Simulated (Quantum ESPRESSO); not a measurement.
# SrAs2O6 (P-31m): the O K absorption edge, part 3 of 4

Aim: the near-edge shape at the O K edge of SrAs2O6 (P-31m), and what the core hole does to it.

Quantum ESPRESSO 7.5; X-ray absorption near-edge structure, plane-wave PAW LDA, one-electron final states by a Lanczos continued fraction.

So far. Step 2 (The field without a hole): The mesh shows a gap of 3.53 eV, so the hole is first treated in a charged cell, without the excited electron. Step 3 (Spectrum without a core hole, O atom 4): Main maxima below 24 eV (height): 1.6 eV (1.98), 7.9 eV (2.19), 10.7 eV (1.39) and 14.7 eV (0.78). A K edge sees empty p states on the absorber.

### Step 8. Spectrum with FCH, O atom 4

The Lanczos recursion gives the spectrum without computing empty bands; each polarisation needs a run of its own on the full k mesh. xe0 is set between filled and empty states, and states below it are cut. The file of filecore holds the core orbital, taken from the hole-free data set.

xspectra.in

```
&input_xspectra
   calculation='xanes_dipole', edge='K'
   prefix='x', outdir='tmp', xiabs=3, xe0=6.8412
   xonly_plot=.false., x_save_file='xanes.sav'
   xniter=3000, xcheck_conv=20, xerror=0.005
   xcoordcrys=.false., xepsilon(1)=1, xepsilon(2)=0, xepsilon(3)=0
/
&plot
   xnepoint=413, xemin=-10, xemax=45, terminator=.true., cut_occ_states=.true.
   xgamma=0.4
/
&pseudos
   filecore='../O.wfc'
/
&cut_occ
   cut_desmooth=0.1, cut_stepl=0.05, cut_stepu=0.05, cut_ierror=1e-5
/
5 5 4 0 0 0
```

xspectra_1.in, as its differences from xspectra.in of step 8:

```diff
@@ -5,3 +5,3 @@
    xniter=3000, xcheck_conv=20, xerror=0.005
-   xcoordcrys=.false., xepsilon(1)=1, xepsilon(2)=0, xepsilon(3)=0
+   xcoordcrys=.false., xepsilon(1)=0, xepsilon(2)=1, xepsilon(3)=0
 /
```

xspectra_2.in, as its differences from xspectra_1.in of step 8:

```diff
@@ -5,3 +5,3 @@
    xniter=3000, xcheck_conv=20, xerror=0.005
-   xcoordcrys=.false., xepsilon(1)=0, xepsilon(2)=1, xepsilon(3)=0
+   xcoordcrys=.false., xepsilon(1)=0, xepsilon(2)=0, xepsilon(3)=1
 /
```

Started as:

```sh
$ OMP_NUM_THREADS=1 mpirun --oversubscribe --bind-to none -np 4 xspectra.x -nk 4 -in xspectra.in > xspectra.out
```

The log of the run:

```text
     [... banner and references ...]
Reading input_file

     calculation: xanes_dipole

     xepsilon  [cartesian coordinates]:   1.000000   0.000000   0.000000

     xonly_plot: FALSE
        => complete calculation: Lanczos + spectrum plot

     filecore (core-wavefunction file): ../O.wfc

     main plot parameters:
        cut_occ_states: TRUE
        gamma_mode:  constant
        -> using xgamma [eV]:  0.40
        xemin [eV]: -10.00
        xemax [eV]:  45.00
        xnepoint:  413
        xe0 [eV]:   6.841200 (energy zero read in input file)

     WARNING: variable ef_r is obsolete

                      Reading SCF save directory: x.save

     tmp/x.save/

     Exchange-correlation= PZ
                           (   1   1   0   0   0   0   0)

     G-vector sticks info

                           Getting the Fermi energy

     From SCF save directory:
        ehomo [eV]:    5.4008 (highest occupied level)
        elumo [eV]:    8.2815 (lowest occupied level)
        ef    [eV]:    5.4008

     -> ef (in eV) will be written in x_save_file

                           Energy zero of the spectrum

     -> ef will NOT be used as energy zero of the spectrum
       (because xe0 read in input file)

     G-vector sticks info

     bravais-lattice index     =            0
     lattice parameter (alat)  =       9.2190  a.u.
     unit-cell volume          =     758.1981 (a.u.)^3
     number of atoms/cell      =            9
     number of atomic types    =            4
     number of electrons       =        56.00
     number of Kohn-Sham states=           32
     kinetic-energy cutoff     =      50.0000  Ry
     charge density cutoff     =     360.0000  Ry
     Exchange-correlation= PZ
                           (   1   1   0   0   0   0   0)

     celldm(1)=   9.219037  celldm(2)=   0.000000  celldm(3)=   0.000000
     celldm(4)=   0.000000  celldm(5)=   0.000000  celldm(6)=   0.000000

     crystal axes: (cart. coord. in units of alat)
               a(1) = (   1.000000   0.000000   0.000000 )
               a(2) = (  -0.500000   0.866025   0.000000 )
               a(3) = (   0.000000   0.000000   1.117366 )

     reciprocal axes: (cart. coord. in units 2 pi/alat)
               b(1) = (  1.000000  0.577350 -0.000000 )
               b(2) = (  0.000000  1.154701  0.000000 )
               b(3) = (  0.000000 -0.000000  0.894962 )

     PseudoPot. #1 for Sr:     Pseudo is Projector augmented-wave + core cor, Zval = 10.0

     PseudoPot. #2 for As:     Pseudo is Projector augmented-wave + core cor, Zval =  5.0

     ../pp/O.lda-n-kjpaw-1sch.UPF
     Pseudo is Projector augmented-wave + core cor, Zval =  7.0
     Shape of augmentation charge: PSQ
     Using radial grid of 1095 points,  4 beta functions with:
                l(1) =   0
                l(2) =   0
                l(3) =   1
                l(4) =   1
     Q(r) pseudized with 0 coefficients

     ../pp/O.lda-n-kjpaw.UPF
     Pseudo is Projector augmented-wave + core cor, Zval =  6.0
     Shape of augmentation charge: PSQ
     Using radial grid of 1095 points,  4 beta functions with:
                l(1) =   0
                l(2) =   0
                l(3) =   1
                l(4) =   1
     Q(r) pseudized with 0 coefficients

     atomic species   valence    mass     pseudopotential
     Sr               10.00     1.00000     Sr( 1.00)
     As                5.00     1.00000     As( 1.00)
     O0                7.00     1.00000     O ( 1.00)
     O                 6.00     1.00000     O ( 1.00)

      2 Sym. Ops. (no inversion) found

   Cartesian axes

     site n.     atom                  positions (alat units)
         1        Sr     tau(   1) = (   0.0000000   0.0000000   0.0000000  )
         2        As     tau(   2) = (   0.5000000   0.2886751   0.5586829  )
         3        As     tau(   3) = (  -0.0000000   0.5773503   0.5586829  )
         4        O0     tau(   4) = (   0.6164459   0.0000000   0.7716524  )
         5        O      tau(   5) = (   0.3835541   0.0000000   0.3457134  )
         6        O      tau(   6) = (   0.3082229   0.5338578   0.3457134  )
         7        O      tau(   7) = (   0.1917771   0.3321676   0.7716524  )
         8        O      tau(   8) = (  -0.1917771   0.3321676   0.3457134  )
         9        O      tau(   9) = (  -0.3082229   0.5338578   0.7716524  )

     number of k points=   100

     Number of k-points >= 100: set verbosity='high' to print them.

     Dense  grid:    87453 G-vectors     FFT dimensions: (  60,  60,  64)

     Smooth grid:    36257 G-vectors     FFT dimensions: (  45,  45,  48)

     The potential is recalculated from file :
     tmp/x.save/charge-density

     Starting wfcs are   40 atomic wfcs
     Checking if some PAW data can be deallocated...

               Reading core wavefunction file for the absorbing atom

     ../O.wfc successfully read

                              Attributing the PAW radii
                     for the absorbing atom [units: Bohr radius]

        PAW proj 1: r_paw(l= 0)= 1.95  (1.5*r_cut)
        PAW proj 2: r_paw(l= 0)= 1.95  (1.5*r_cut)
        PAW proj 3: r_paw(l= 1)= 2.03  (1.5*r_cut)
        PAW proj 4: r_paw(l= 1)= 2.03  (1.5*r_cut)

        NB: The calculation will not necessary use all these r_paw values.
            - For a edge in the electric-dipole approximation,
              only the r_paw(l=1) values are used.
            - For a K edge in the electric-quadrupole approximation,
              only the r_paw(l=2) values are used.

            - For a L2 or L3 edge in the electric-quadrupole approximation,

              all projectors (s, p and d) are used.

                          Starting XANES calculation
                     in the electric dipole approximation

     Method of calculation based on the Lanczos recursion algorithm
        - STEP 1: Construction of a kpoint-dependent Lanczos basis,
          in which the Hamiltonian is tridiagonal (each 'iter'
          corresponds to the calculation of one more Lanczos vector)
        - STEP 2: Calculation of the cross-section as a continued fraction
          averaged over the k-points.

     ... Begin STEP 1 ...

        Radial transition matrix element(s) used in the calculation of the
        initial vector of the Lanczos basis (|tilde{phi}_abs> normalized)
        | For PAW proj. (l=1) #1: radial matrix element =   0.161351071
        | For PAW proj. (l=1) #2: radial matrix element =   0.207521030

NB: the    25 k-point are not all listed below because npool=  4
        |-------------------------------------------------------------
        ! k-point #     1:  ( 0.0000,  0.0000,  0.0000),  0.0200,   1
        |-------------------------------------------------------------
 okvan= T
        |   Norm of the initial Lanczos vector: 0.11105989E+00
        |   Estimated error at iter     20:   1.00507391
        |   Estimated error at iter     40:   0.34633164
        |   Estimated error at iter     60:   0.16655217
        |   Estimated error at iter     80:   0.31669471
        |   Estimated error at iter    100:   0.18212588
[...]
!   => CONVERGED at iter    300 with error=  0.00482379
        |-------------------------------------------------------------
        ! k-point #     2:  ( 0.0000,  0.0000,  0.2237),  0.0200,   1
        |-------------------------------------------------------------
 okvan= T
        |   Norm of the initial Lanczos vector: 0.11108207E+00
[...]
!   => CONVERGED at iter    320 with error=  0.00484068
        |-------------------------------------------------------------
     [... 22 further k-points ...]
        ! k-point #    25:  ( 0.2000,  0.3464,  0.0000),  0.0200,   1
        |-------------------------------------------------------------
 okvan= T
        |   Norm of the initial Lanczos vector: 0.11106848E+00
[...]
|   Estimated error at iter    460:   0.00511993
        |   Estimated error at iter    480:   0.00508337
        |   Estimated error at iter    500:   0.00517999
        !   => CONVERGED at iter    520 with error=  0.00170200

     Results of STEP 1 successfully written in x_save_file
     x_save_file name:
     ->  xanes.sav
     x_save_file version:  2

     ... End STEP 1 ...

     ... Begin STEP 2 ...

     The spectrum is calculated using the following parameters:
        xe0 [eV]:    6.8412
        the occupied states are elimintate from the spectrum
        xemin [eV]: -10.00
        xemax [eV]:  45.00
        xnepoint:  413
        constant broadening parameter [eV]:    0.400
        Core level energy [eV]:  -543.1
         (from electron binding energy of neutral atoms in X-ray data booklet)

     Cross-section successfully written in xanes.dat

     ... End STEP 2 ...

                                END JOB XSpectra
```

Run time: 83 s. Hardware: 4 MPI ranks of Intel Xeon Platinum 8559C (Emerald Rapids), shared host; peak memory 0.15 GiB; 5.5 min of CPU time.

The O K spectrum, O atom 4, full core hole (charged cell) (energy from the lowest empty level; intensity scaled to a mean of 1 over the first 20 eV; the points at xe0, where the cut of filled states can leave a spike, are interpolated; polarised curves are means over the symmetry-equivalent atoms):

| E (eV) | isotropic | ε ⊥ c | ε ∥ c |
| --- | --- | --- | --- |
| -2.0 | 0.07 | 0.08 | 0.06 |
| -0.5 | 0.21 | 0.24 | 0.16 |
| 1.0 | 1.94 | 2.36 | 1.09 |
| 2.5 | 0.58 | 0.63 | 0.49 |
| 4.0 | 0.44 | 0.44 | 0.46 |
| 5.5 | 1.42 | 1.40 | 1.44 |
| 7.0 | 2.36 | 2.58 | 1.93 |
| 8.5 | 1.81 | 1.71 | 2.03 |
| 10.0 | 0.92 | 0.95 | 0.88 |
| 11.5 | 0.93 | 0.93 | 0.92 |
| 13.0 | 0.70 | 0.57 | 0.95 |
| 14.5 | 0.48 | 0.44 | 0.54 |
| 16.0 | 0.55 | 0.53 | 0.57 |
| 17.5 | 0.51 | 0.48 | 0.56 |
| 19.0 | 0.48 | 0.45 | 0.53 |
| 20.5 | 0.51 | 0.47 | 0.59 |
| 22.0 | 0.58 | 0.56 | 0.63 |
| 23.5 | 0.60 | 0.56 | 0.68 |
| 25.0 | 0.72 | 0.67 | 0.82 |
| 26.5 | 0.94 | 0.99 | 0.85 |
| 28.0 | 0.77 | 0.82 | 0.67 |
| 29.5 | 0.81 | 0.85 | 0.75 |
| 31.0 | 0.65 | 0.65 | 0.64 |

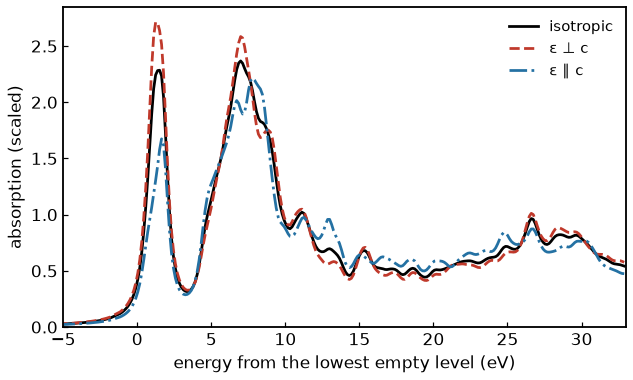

The O K edge, O atom 4, full core hole (charged cell): main maxima at 1.5, 7.0 and 11.1 eV.

Main maxima below 24 eV (height): 1.5 eV (2.28), 7.0 eV (2.37), 11.1 eV (1.02), 15.3 eV (0.68) and 18.6 eV (0.52). 

The hole costs E(hole) − E(ground) = 526.35 eV, and the lowest empty level of the hole cell lies at 8.28 eV, which puts the zero at 534.63 eV. One term is added: -8.83 eV, since the hole is spin-paired here and a spin-polarised one costs that much less in the free atom (computed apart). The photon energy is then 525.80 eV. The functional and the charged cell's background leave an error in such absolute values: in the free atom LDA prices this hole 4.1 eV below PBE (computed apart), and PBE is itself good to a few eV.

### Step 9. Another broadening

The final state's lifetime shortens with energy, so measured features broaden above the edge; the saved Lanczos coefficients are redrawn with a width that grows.

xspectra_plot.in

```
&input_xspectra
   calculation='xanes_dipole', edge='K'
   prefix='x', outdir='tmp', xiabs=3, xe0=6.8412
   xonly_plot=.true., x_save_file='xanes.sav'
   xniter=3000, xcheck_conv=20, xerror=0.005
   xcoordcrys=.false., xepsilon(1)=1, xepsilon(2)=0, xepsilon(3)=0
/
&plot
   xnepoint=413, xemin=-10, xemax=45, terminator=.true., cut_occ_states=.true.
   gamma_mode='variable', gamma_energy(1)=4, gamma_energy(2)=25, gamma_value(1)=0.3, gamma_value(2)=2.5
/
&pseudos
   filecore='../O.wfc'
/
&cut_occ
   cut_desmooth=0.1, cut_stepl=0.05, cut_stepu=0.05, cut_ierror=1e-5
/
5 5 4 0 0 0
```

Started as:

```sh
$ OMP_NUM_THREADS=1 xspectra.x -in xspectra_plot.in > xspectra_plot.out
```

The log of the run:

```text
     [... banner and references ...]
Reading input_file
     -------------------------------------------------------------------------

     calculation: xanes_dipole

     xonly_plot: TRUE
        => only the spectrum plot

     main plot parameters:
        cut_occ_states: TRUE
        gamma_mode:  variable
        -> first, constant up to point ( 4.00, 0.30) [eV]
        -> then, linear up to point (25.00, 2.50) [eV]
        -> finally, constant up to xemax
        xemin [eV]: -10.00
        xemax [eV]:  45.00
        xnepoint:  413
[...]
xemin [eV]: -10.00
        xemax [eV]:  45.00
        xnepoint:  413
        energy-dependent broadening parameter:
         -> first, constant up to point ( 4.00, 0.30) [eV]
         -> then, linear up to point (25.00, 2.50) [eV]
         -> finally, constant up to xemax
        Core level energy [eV]:  -543.1
         (from electron binding energy of neutral atoms in X-ray data booklet)

     Cross-section successfully written in xanes.dat

     -------------------------------------------------------------------------
                                END JOB XSpectra
     -------------------------------------------------------------------------
[key lines of the parts left out:]
Fermi level [eV]:   5.4008
```

The job ended after 4.9 s (1 MPI rank; peak memory 0.05 GiB).

With a Lorentzian half width 0.3 eV up to 4 eV, rising linearly to 2.5 eV at 25 eV (counted from xe0, 1.4 eV below the zero used here), the maxima are 1.6 eV (2.56) and 7.0 eV (2.02).

### Step 10. Another broadening

The saved Lanczos coefficients are redrawn with another constant width, to see how the features depend on it.

Edit xspectra_plot.in of step 9 so:

```diff
@@ -9,3 +9,3 @@
    xnepoint=413, xemin=-10, xemax=45, terminator=.true., cut_occ_states=.true.
-   gamma_mode='variable', gamma_energy(1)=4, gamma_energy(2)=25, gamma_value(1)=0.3, gamma_value(2)=2.5
+   xgamma=0.15
 /
```

The log of the run:

```text
     [... banner and references ...]
Reading input_file
     -------------------------------------------------------------------------

     calculation: xanes_dipole

     xonly_plot: TRUE
        => only the spectrum plot

     main plot parameters:
        cut_occ_states: TRUE
        gamma_mode:  constant
        -> using xgamma [eV]:  0.15
        xemin [eV]: -10.00
        xemax [eV]:  45.00
        xnepoint:  413
        xe0 [eV]:   6.841200 (energy zero read in input file)

     WARNING: variable ef_r is obsolete

[...]
Using the following parameters:
        xe0 [eV]:    6.8412
        the occupied states are elimintate from the spectrum
        xemin [eV]: -10.00
        xemax [eV]:  45.00
        xnepoint:  413
        constant broadening parameter [eV]:    0.150
        Core level energy [eV]:  -543.1
         (from electron binding energy of neutral atoms in X-ray data booklet)

     Cross-section successfully written in xanes.dat

     -------------------------------------------------------------------------
                                END JOB XSpectra
     -------------------------------------------------------------------------
[key lines of the parts left out:]
Fermi level [eV]:   5.4008
```

Wall time 4.9 s (1 MPI rank); peak memory 0.05 GiB.

With a Lorentzian half width 0.15 eV, the maxima are 1.2 eV (3.01), 1.6 eV (3.38), 6.0 eV (1.93), 7.0 eV (2.74), 7.6 eV (2.46) and 8.6 eV (1.98).

[end of part 3 of 4]

[Banner, clock and machine lines of the logs are left out without a mark of their own.]

[Logs are printed without paths, hosts, clocks, repeated set-up lines and the standing remarks that a program may print on its own settings, such as how far it seeks lower states.]

[Hosts, paths, dates, database ids (printed as entryN), source tags and the programs' standing remarks are cut or masked in the printed files.]

[Lists of maxima count a maximum above −3 eV only where it reaches 4 % of the highest in the window and stands out from its surroundings by 2 % of it (1.5 % where it reaches 55 %); shoulders and weaker maxima are passed over, and of the rest the first, up to two pre-edge ones and the few strongest are named.]
